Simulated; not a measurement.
# Sc with a Sc vacancy: unfolded bands, part 2 of 2

Aim: the bands of Sc with a Sc vacancy unfolded onto the small cell's zone, to see what the defect does to them.

DFT, PBE, plane-wave PAW, default files, scalar-relativistic.

So far. Step 2 (The host crystal): The run ends at a pressure of -0.80 GPa.

## (4) Effective bands

The supercell folds the bands of 8 small cells together. Projecting each state on the small cell's wave vectors undoes that and gives the initial-state part of what angle-resolved photoemission maps, without matrix elements.

Contents of input.yaml:

```yaml
crystal:
  lattice:
    - [-4.9635, 2.8656780611, 5.2733]
    - [-4.9635, 2.8656780611, -5.2733]
    - [-3.309, -5.7313561222, 5.2733]
  atoms:
    - { symbol: Sc, position: [0.2958460984, 0.0448891945, 0.5] }
    - { symbol: Sc, position: [0.7948891945, 0.5458460984, 0.5] }
    - { symbol: Sc, position: [0.6749789406, 0.161344659, 0.2492180245] }
    - { symbol: Sc, position: [0.1621266345, 0.6741969651, 0.2492180245] }
    - { symbol: Sc, position: [0.0379217145, 0.2879217145, 0.0] }
    - { symbol: Sc, position: [0.5379217145, 0.7879217145, 0.0] }
    - { symbol: Sc, position: [0.911344659, 0.9249789406, 0.7507819755] }
    - { symbol: Sc, position: [0.4241969651, 0.4121266345, 0.7507819755] }
    - { symbol: Sc, position: [0.7097642513, 0.9597642513, 0.5] }
    - { symbol: Sc, position: [0.5833087691, 0.5868108099, 0.2535020408] }
    - { symbol: Sc, position: [0.0850558391, 0.0755613473, 0.2405055082] }
    - { symbol: Sc, position: [0.9548372289, 0.7071024998, 0.0022652709] }
    - { symbol: Sc, position: [0.4571024998, 0.2048372289, -0.0022652709] }
    - { symbol: Sc, position: [0.8255613473, 0.3350558391, 0.7594944918] }
    - { symbol: Sc, position: [0.3368108099, 0.8333087691, 0.7464979592] }
kpoints:
  mp_grid: { grid: [4, 4, 4] }
scf:
  occupations: { method: fermi_dirac, width: 0.05 }
  n_extra_bands: 21
hamiltonian:
  xc: pbe
  pseudopotentials: { kind: paw }
output:
  forces: true
  stress: true
  dos:
    projected: true
    de: 0.05
    e_range: [-30, 12]
    method: { smearing: { sigma: 0.1, scheme: gaussian } }
  eigenstates:
    kpoints:
      - [0.0, 0.0, 0.0]
      - [-0.05, -0.05, -0.1]
      - [-0.1, -0.1, -0.2]
      - [-0.15, -0.15, -0.3]
      - [-0.2, -0.2, -0.4]
      - [-0.25, -0.25, -0.5]
      # [... 38 more points ...]
      - [0.41666667, 0.41666667, 0.22222333]
      - [0.5, -0.5, 0.166668]
    e_range: [-9.0, 4.0]
    unfold: { supercell_matrix: [[-1, 1, 1], [-1, 1, -1], [-2, -2, 1]] }
  write_density: true
  write_potential: true
  elf: true
  volumetric_format: npy
```

Command:

```console
$ dft run input.yaml --threads 4 --pin off --max-ram 10240MiB --backend cpu --events-out ev --progress --plain --runs-dir out
```

Numbers of over 12 decimals in the logs are rounded to 6 here.

The log of the run:

```text
[...]
Crystal: 15 atoms, lattice volume = 400.034 Å³
Basis set: ecut = 420 eV, 7789 PW (Γ), exchange–correlation on 108×108×120 points (8 copies of the dense FFT grid, shifted against one another)
Bands: 104, of which v1, the nominal top of the filled ones, is band 83 counted from 1 (82 counted from 0)
Symmetry: 4 space group operations
[...]
k-points: 18 of 64 (time reversal used)
[...]
SCF iter   1: F=—  HF=-32035.346514 eV  |F-HF|=—  |Δ(HF+E_count)|=         —  Δρ=4.51e-3  dr2=3.13e-1  ethr=1.77e-3  ⟨swp⟩=9.2  Hψ=9017  notcnv=0
[...]
SCF iter   9: F=-32035.323588 eV  HF=-32035.323588 eV  |F-HF|=1.84e-9  |Δ(HF+E_count)|=   1.76e-8  Δρ=1.31e-6  dr2=1.10e-8  ethr=6.06e-11  ⟨swp⟩=9.8  Hψ=9873  notcnv=0
SCF 1 converged in 9 iterations: F = -32035.323588 eV  dr2 = 1.10e-8
[...]
NSCF: frozen V_eff on 46 k-points
SCF converged after 9 iterations
Free energy (F): -32035.323588 eV
[...]
Internal energy: -32035.079521 eV  (E = F + TS)
E sigma→0 (E₀):  -32035.201554 eV
Entropy (-TS):   -0.244067 eV (-16.271 meV/atom)
Fermi energy:    8.358880 eV
[...]
--- Forces (eV/Å), atoms counted from 1 ---
  atom   1  Sc    -0.00050822     0.00029342    -0.02718272
  atom   2  Sc    -0.00050822     0.00029342     0.02718272
  atom   3  Sc    -0.00551076     0.00303938     0.01050883
  atom   4  Sc    -0.00551076     0.00303938    -0.01050883
  atom   5  Sc     0.00074061    -0.00042759    -0.00000000
  atom   6  Sc     0.00074061    -0.00042759     0.00000000
  atom   7  Sc    -0.00538756     0.00325277    -0.01050883
  atom   8  Sc    -0.00538756     0.00325277     0.01050883
  atom   9  Sc    -0.00051409     0.00029681     0.00000000
  atom  10  Sc     0.00618422    -0.00057150    -0.00000000
  atom  11  Sc     0.00176228    -0.00814618     0.00000000
  atom  12  Sc     0.00676298     0.00896017     0.00000000
  atom  13  Sc    -0.00437825    -0.01033700     0.00000000
  atom  14  Sc     0.00793594     0.00254691     0.00000000
  atom  15  Sc     0.00358704    -0.00506994    -0.00000000
  max |Σ_I F_I| component: 8.27e-6 eV/Å
--- Stress (GPa, compression-positive) ---
       -0.990890      -0.094445       0.000000
       -0.094445      -1.099945       0.000000
        0.000000       0.000000      -2.070628
  P = ⅓ Tr σ = -1.3872 GPa (-13.872 kbar)
--- Band table (eV; the first three rows and the last of 18) ---
  k-point 0: bands = [... 79 lower, 8.1133, 8.1645, 8.2284, 8.4897, 8.5422, 8.5693, 8.6874, 8.7094, ... 17 higher]
  k-point 1: bands = [... 79 lower, 8.0976, 8.1189, 8.4285, 8.4419, 8.4787, 8.5317, 8.6888, 8.7562, ... 17 higher]
  k-point 2: bands = [... 79 lower, 8.0729, 8.2933, 8.3031, 8.4720, 8.4726, 8.4938, 8.6081, 8.7522, ... 17 higher]
  k-point 17: bands = [... 79 lower, 8.1553, 8.3599, 8.3884, 8.4222, 8.4250, 8.4916, 8.5035, 8.5077, ... 17 higher]
```

The job ended after 55 s (4 threads of Intel Xeon at 2.60GHz (Ice Lake), shared host; peak memory 2.2 GiB; 3.6 min of CPU time).

This step gave:

| Quantity | Value |
| --- | --- |
| pressure | -1.387 GPa |
| zero of energy | Fermi level |
| share of occupied states in no projected shell | 0.015 of the occupied states in the window |
| DOS at the Fermi level | 29.75 states/eV/cell |

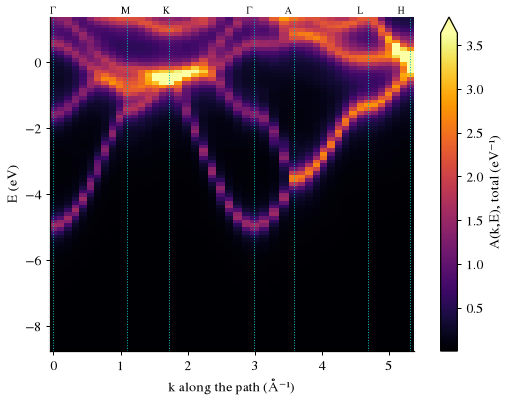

A(k,E), total over k along the path and E. Zero: Fermi level.

Peaks of A(k,E) at the labelled points: for each region the eleven nearest the zero at most, each over 6 % of that point's highest, less those above the energy where the solved bands run out; weight and spread sum the levels within three half widths or 0.3 eV, so near peaks share levels. Peaks of the spectral function:

```csv
point,weight on,E (eV),A (1/eV),weight near the peak,rms spread of levels (eV)
Γ,total,-4.96,1.564,0.977,0
Γ,total,-1.58,1.354,0.949,0.145
Γ,total,0.56,1.649,1.161,0.181
M,total,-1.44,1.752,1.764,0.269
M,total,-0.82,2.306,2.364,0.299
M,total,-0.22,1.984,2.079,0.266
K,total,-0.48,4.938,3.727,0.149
K,total,0.98,2.31,1.923,0.216
A,total,-3.52,2.695,1.878,0.071
A,total,0.88,2.454,3.476,0.319
L,total,-1.32,2.78,1.836,0.073
L,total,0.14,2.514,1.911,0.182
H,total,-0.02,4.423,5.066,0.248
```

The DOS has structure finer than the step of the table below, so its rows give means over 2 eV, whole bins alone (the curve runs from -30.0 to 1.02 eV). Peaks (eV: height): total -28.2: 212; Sc 3d -0.3: 28.6; Sc 4s -3.5: 4.08, -3.0: 4.47, -2.4: 4.63, -1.7: 5.26; Sc 4p* 0.0: 3.34; Sc 3p -28.2: 211.

* holds the states left over by the projection beside any projected weight of its own. DOS against E, zero at the Fermi level; means over each step; values in states/eV/cell:

```csv
E (eV),total,Sc 3d,Sc 4s,Sc 4p*,Sc 3p
-28,45.0,0.126,0.129,0,44.7
-26,0,0,0,0,0
-24,0,0,0,0,0
-22,0,0,0,0,0
-20,0,0,0,0,0
-18,0,0,0,0,0
-16,0,0,0,0,0
-14,0,0,0,0,0
-12,0,0,0,0,0
-10,0,0,0,0,0
-8,0,0,0,0,0
-6,0.00521,0,0.00519,8.4e-6,0
-4,2.30,0.103,2.16,0.0405,0
-2,8.58,4.04,4.24,0.301,0
0,23.4,20.3,1.21,1.90,0
```

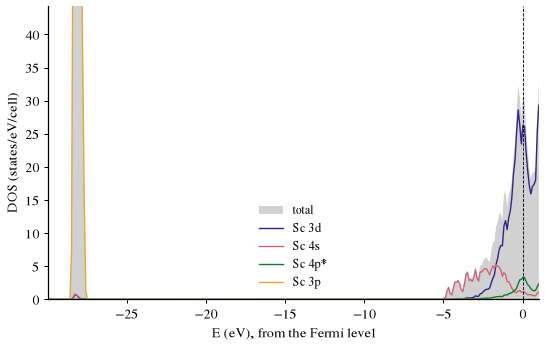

DOS against E. The peaks of deep states run off the scale.

Sums over each group's atoms; a table of it gives point samples, which can step over narrow peaks. The DOS of the group by E, zero at the Fermi level; 7 of 21 lines; values in states/eV:

```csv
E (eV),Sc3: Sc 3d,Sc1: Sc 3d,Sc10: Sc 3d,Sc11: Sc 3d,Sc12: Sc 3d,Sc5: Sc 3d,Sc3: Sc 4s
-27.5,5.6e-4,2.2e-4,1.8e-4,1.7e-4,2.5e-4,6.8e-6,4.6e-4
-25.0,0,0,0,0,0,0,0
-22.5,0,0,0,0,0,0,0
-20.0,0,0,0,0,0,0,0
-17.5,0,0,0,0,0,0,0
-15.0,0,0,0,0,0,0,0
-12.5,0,0,0,0,0,0,0
-10.0,0,0,0,0,0,0,0
-7.5,0,0,0,0,0,0,0
-5.0,1.2e-4,9.1e-5,6.6e-5,6.7e-5,8.0e-5,1.3e-5,0.0369
-2.5,0.295,0.132,0.153,0.157,0.148,0.140,1.23
0.0,6.83,3.96,3.43,3.39,3.43,3.30,0.349
```

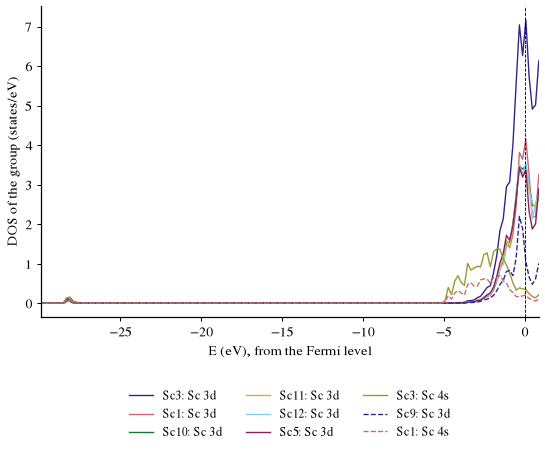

DOS of the group, plotted against E.

Simulated valence spectra by photon energy, shown to 13 eV, since a deeper line would dwarf them at some energies; the 100 % can be that line's tail at the edge; this run's widths, added to any smearing of the DOS itself: Gaussian 0.35 eV, Lorentzian 0.05 eV plus 0.08 an eV of depth. The intensity by binding energy, zero at the Fermi level; values in % of the maximum within 13 eV:

```csv
binding energy (eV),21.2 eV,100 eV,1486.7 eV,8047.8 eV
-1,0.778,0.884,5.27,1.98
0,55.4,55.5,55.3,18.2
1,49.1,49.4,90.6,69.6
2,12.9,13.4,86.1,93.0
3,3.32,3.77,62.4,70.6
4,1.13,1.48,41.0,44.9
5,0.323,0.534,15.0,12.3
6,0.122,0.307,8.13,3.20
7,0.0763,0.273,7.96,2.36
8,0.0535,0.269,8.42,2.17
9,0.0398,0.277,9.13,2.19
10,0.0309,0.295,10.0,2.30
11,0.0247,0.320,11.2,2.49
12,-,0.352,12.5,2.74
```

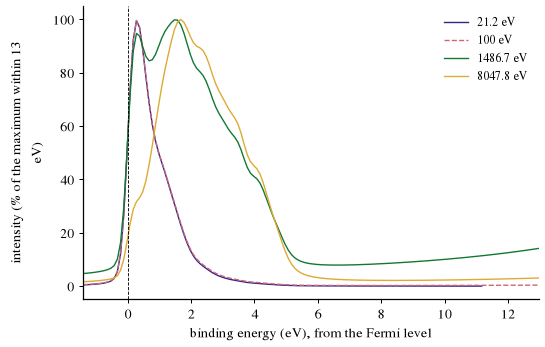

Intensity against binding energy.

Maxima picked by a test of local sharpness, so broad peaks and shoulders can be missing; peaks within 0.45 eV of a curve's cut are left out. Valence peaks, by row:

```csv
photon energy (eV),binding energy (eV),height (% of the maximum within 13 eV),main shell,its share (%)
21.2,0.3,100,Sc 3d,99.46
100,28.1,63.22,Sc 3p,99.49
100,0.3,100,Sc 3d,99.13
1487,28.1,2368,Sc 3p,99.94
1487,1.5,100,Sc 4s,76.12
1487,0.3,95.25,Sc 3d,66.18
8048,28.1,495.6,Sc 3p,99.7
8048,1.65,100,Sc 4s,98.26
```

The intensity, Sc L-alpha has structure finer than the step of the table below, so its rows give means over 2 eV, whole bins alone (the curve runs from -30.0 to 1.43 eV). Peaks (eV: height): -0.4: 99.7.

Shapes are the site's partial DOS without matrix elements, which overweights lines from ligand s bands. Intensity, Sc L-alpha against emission energy less the core level's binding energy, zero at the Fermi level; means over each step:

```csv
emission energy less the core level's binding energy (eV),"intensity, Sc L-alpha (% of the unpolarised maximum)"
-28,0.301
-26,0.110
-24,0.0419
-22,0.0279
-20,0.0250
-18,0.0264
-16,0.0309
-14,0.0390
-12,0.0530
-10,0.0783
-8,0.131
-6,0.274
-4,1.43
-2,22.6
0,50.5
```

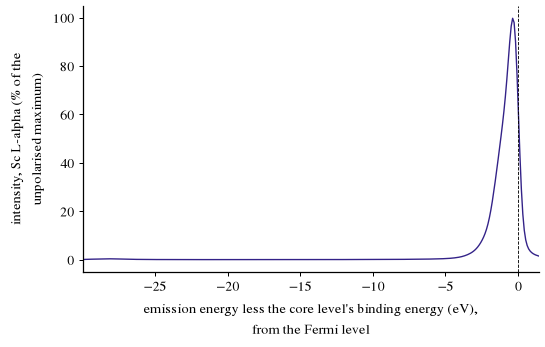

Intensity, Sc L-alpha, plotted against emission energy less the core level's binding energy.

Sums over each group's atoms; left-over states aren't shared out by site. Site centres, by row:

```csv
group,element,shell,occupied states,centre of occupied part (eV),centre up to the window's top (eV)
Sc1,Sc,4s,1.978,-2.762,-2.556
Sc1,Sc,3p,11.93,-28.18,-28.18
Sc1,Sc,3d,3.749,-0.9563,-0.2214
Sc3,Sc,4s,3.943,-2.783,-2.576
Sc3,Sc,3p,23.86,-28.17,-28.17
Sc3,Sc,3d,7.537,-1.003,-0.2393
Sc5,Sc,4s,1.936,-2.928,-2.689
Sc5,Sc,3p,11.93,-27.99,-27.99
Sc5,Sc,3d,3.871,-1.035,-0.3215
Sc9,Sc,4s,0.9433,-2.932,-2.724
Sc9,Sc,3p,5.962,-27.8,-27.8
Sc9,Sc,3d,1.958,-1.007,-0.4846
Sc10,Sc,4s,1.954,-2.801,-2.591
Sc10,Sc,3p,11.93,-28.17,-28.17
Sc10,Sc,3d,3.778,-0.9924,-0.2674
Sc11,Sc,4s,1.963,-2.805,-2.611
Sc11,Sc,3p,11.93,-28.13,-28.13
Sc11,Sc,3d,3.798,-1.006,-0.2861
Sc12,Sc,4s,1.957,-2.795,-2.625
Sc12,Sc,3p,11.93,-28.16,-28.16
Sc12,Sc,3d,3.757,-0.9947,-0.2674
```

Window up to 1.0 eV. Shell moments, by row:

```csv
element,shell,occupied states an atom,centre of occupied part (eV),rms width of occupied part (eV),centre up to the window's top (eV),rms width up to the window's top (eV)
Sc,4s,0.9784,-2.816,3.574,-2.611,3.557
Sc,3p,5.966,-28.11,0.1637,-28.11,0.1637
Sc,4p*,0.1581,-0.8067,0.8547,-0.1466,0.9248
Sc,3d,1.897,-0.9991,2.645,-0.2748,2.108
```

Shapes are the site's partial DOS without matrix elements, which overweights lines from ligand s bands. Emission peaks, by row:

```csv
line,energy (eV),height (%)
Sc L-alpha,-0.35,100
```

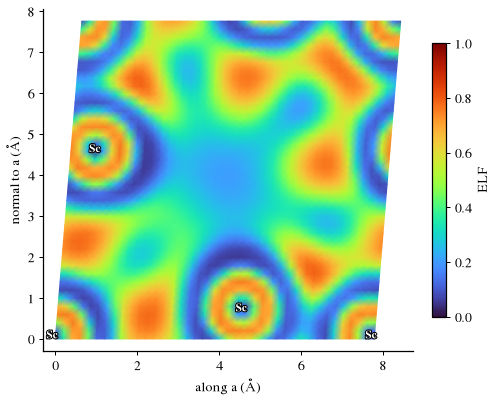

ELF in the ab plane at fractional z = 0.500, through the centre, with atoms of Sc within 0.45 Å of it. It is the smooth field of the valence electrons, not physical close to the nuclei.

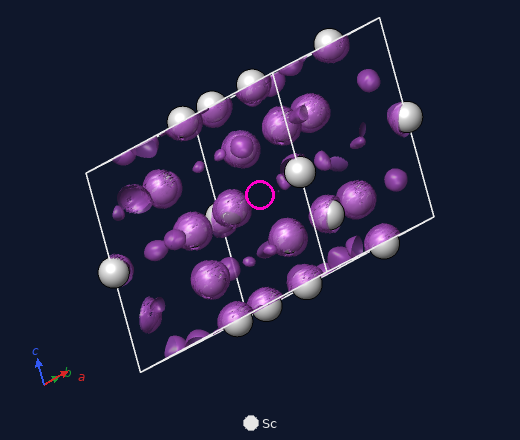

Surface of ELF = 0.74. A ring marks the centre wherever it is empty.

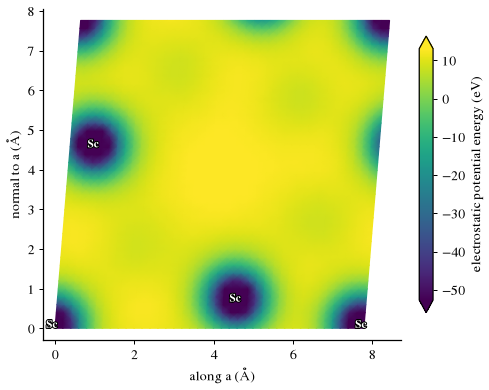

Electrostatic potential energy in the ab plane at fractional z = 0.500, through the centre, with atoms of Sc within 0.45 Å of it. With pseudopotentials it is smooth inside the atoms' cores, unlike the true potential.

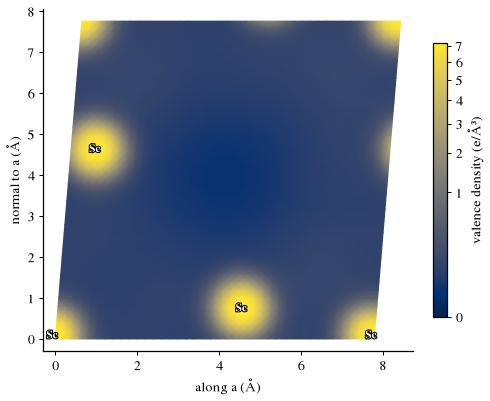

Valence density in the ab plane at fractional z = 0.500, through the centre, with atoms of Sc within 0.45 Å of it. It is the smooth field of the valence electrons, not physical close to the nuclei. The colour scale is stretched toward low values.

The spectra weight each projected shell by its atomic cross section (Dirac–Hartree–Slater) and angular factor, for linear light with the analyser at 0° from the polarisation. Broadening, on top of any smearing of the DOS itself: a Gaussian of 0.35 eV and a Lorentzian of 0.05 eV plus 0.08 times the binding energy (full widths), Fermi edge at 77 K. Curves are cut 10 eV under the photon energy, above any shell that the free atom's threshold puts out of reach, or at the lower edge of the window: 11.2 eV at 21.2 eV, 30 eV at 100 eV, 30 eV at 1486.7 eV and 30 eV at 8047.8 eV. A star in tables and legends marks shells that hold the states left over by the projection (1.5 % of the filled ones), a stand-in for orbitals that the files don't project on. Dipole terms alone, which is rough above 3 keV; no background, satellites or final-state effects.

How the area divides among the shells (%):

```csv
shell,21.2 eV,100 eV,1486.7 eV,8047.8 eV
Sc 4s,3.2,1.7,3.3,17.2
Sc 3p,0.0,59.7,95.5,82.6
Sc 3d,96.6,38.4,1.0,0.2
```

Cross sections used, in Mb an electron:

```csv
shell,21.2 eV,100 eV,1486.7 eV,8047.8 eV
Sc 4s,0.085,0.021,2.0e-4,4.0e-6
Sc 3p,-,0.22,0.0015,7.2e-6
Sc 3d,3.1,0.33,5.7e-5,4.6e-8
```

States with weight above 0.08 nearest the zero at Γ of the zone, within the window kept, -5.0 to 1.3 eV (levels that the program groups as degenerate share a row):

```csv
E (eV),"weight, total"
-4.96,0.98
-1.60,0.62
-1.50,0.22
0.56,0.83
1.21,0.18
```

States with weight above 0.08 nearest the zero at M of the zone, within the window kept, -5.0 to 1.3 eV (levels that the program groups as degenerate share a row):

```csv
E (eV),"weight, total"
-0.94,0.43
-0.89,0.40
-0.73,0.40
-0.65,0.09
-0.54,0.46
-0.20,0.41
-0.18,0.44
0.74,0.09
1.11,0.13
1.25,0.45
```

States with weight above 0.08 nearest the zero at K of the zone, within the window kept, -5.0 to 1.3 eV (levels that the program groups as degenerate share a row):

```csv
E (eV),"weight, total"
-1.04,0.09
-0.70,0.12
-0.56,0.72
-0.53,0.25
-0.50,0.85
-0.45,0.88
-0.32,0.51
-0.21,0.15
0.96,0.78
0.98,0.31
```

States with weight above 0.08 nearest the zero at A of the zone, within the window kept, -5.0 to 1.3 eV (levels that the program groups as degenerate share a row):

```csv
E (eV),"weight, total"
-3.58,0.99
-3.45,0.89
0.59,0.17
0.66,0.10
0.72,0.35
0.89,0.94
1.23,0.23
```

The largest force component on a free atom is 0.027 eV/Å, so the atoms are at rest for these settings too. At the Fermi level the DOS is 29.75 states/eV a cell, and on the broadened curves Sc 3d holds 85 % of the total there.

## (5) What came out

```json
{
 "least gap of the main run, on its meshes and path": "under 0.05 eV or none",
 "weight of the stored levels near the edges (6 eV each way at most) held by levels of under half a state": "56 %, in 20.9 levels a point",
 "strongest listed peak within 13 eV of the zero, at 1486.7 eV": "1.5 eV binding, mostly Sc 4s",
 "strongest listed peak within 13 eV of the zero, at 21.2 eV": "0.3 eV binding, mostly Sc 3d",
 "Sc 3d centre of the filled part": "-1.00 eV (1.9 states an atom)"
}
```

What this shows: In Sc with a Sc vacancy, 20 % of the unfolded weight of the stored levels near the edges (6 eV each way at most) lies in levels of weight 0.8 or more, which follow one band of the small cell, and 56 % in levels under 0.5; close or degenerate levels can share a band's weight without a visible splitting, and the cell has no clear gap on its mesh. At 21.2 eV the valence spectrum has its highest listed peak within 10.8 eV at 0.3 eV (Sc 3d). At 1486.7 eV the valence spectrum has its highest listed peaks within 13 eV at 0.3 eV (Sc 3d) and 1.5 eV (Sc 4s), and the deeper Sc 3p line at 28.1 eV is higher still (without the spin–orbit splitting that a measurement shows). The shell named is the one with most of the intensity, cross sections included, not always the one with most states there. In the main run, from 1486.7 eV towards hard X-rays the Sc 4s share grows by 14 points, as its cross section falls more slowly with photon energy than those of the shells it gains on. Point labels of the unfolded spectra are those of the small cell's ideal zone; band tables of other cells use their own zones, and a strained cell shifts the points a little. One cell of 15 atoms and one direction of each star were sampled; over many such cells the split levels would merge into broadened bands.

[Logs are printed without paths, hosts, clocks, repeated set-up lines and the standing remarks that a program may print on its own settings, such as how far it seeks lower states.]

[Hosts, paths, dates, database ids (printed as entryN), source tags and the programs' standing remarks are cut or masked in the printed files.]

[Maps of the electrostatic potential energy from the program leave out the sawtooth potential of an applied field or a dipole correction, so their vacuum need not be flat; work functions include it.]
